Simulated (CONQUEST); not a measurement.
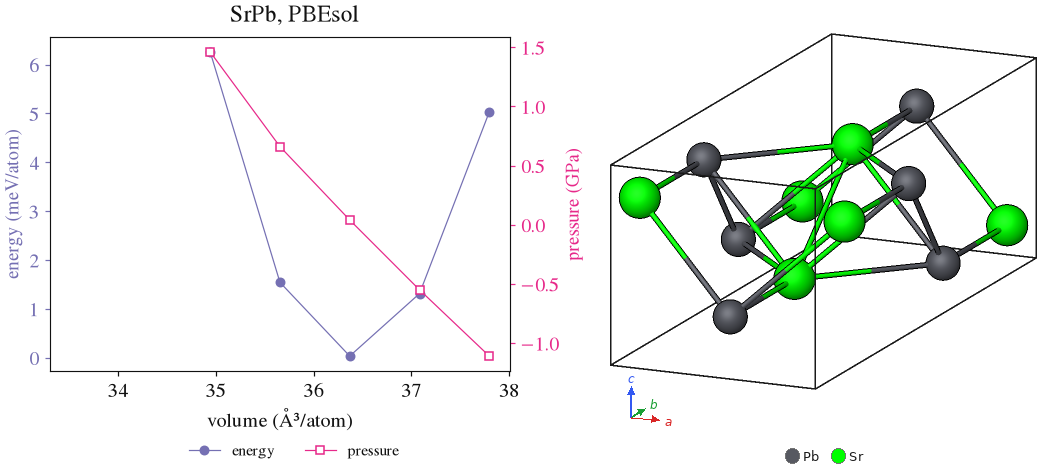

The plot gives the computed energy and pressure against volume for SrPb, space group Cmcm (No. 63). The conventional cell is drawn beside the plot.

Cell as given: a = 4.648 Å, b = 5.018 Å, c = 12.230 Å, α = 90.00°, β = 90.00°, γ = 90.00°; 8 atoms.

Method: DFT in numerical atomic orbitals with pseudopotentials, no spin polarisation; energies at scaled volumes of the given cell, shape and fractions fixed, counted from the fit's minimum, third-order Birch-Murnaghan fit (CONQUEST 1.3). Level: PBEsol.

```json
{"setting": "k mesh", "value": "6×6×3"}
{"setting": "occupations", "value": "Fermi–Dirac"}
{"setting": "smearing width", "value": "0.05 eV"}
{"setting": "potentials", "value": "PseudoDojo NC PBEsol"}
{"setting": "program settings", "value": "basis DZP, grid points 48,48,120"}
```

The points at volume 33.52 Å³/atom and 34.23 Å³/atom are left out of the plot. What values does the calculation give there?

```csv
volume (Å³/atom),energy (meV/atom),pressure (GPa)
33.52,26.52,3.10
34.23,14.67,2.29
```

Note: spin-orbit coupling left out, heavy elements; shape and atomic fractions are frozen while scaling, which makes layered, chain and framework solids too stiff.

Time and hardware: the PBEsol equation of state behind this took 25 min on one thread of AMD EPYC 7R43 (Zen 3). The host was shared with other jobs.
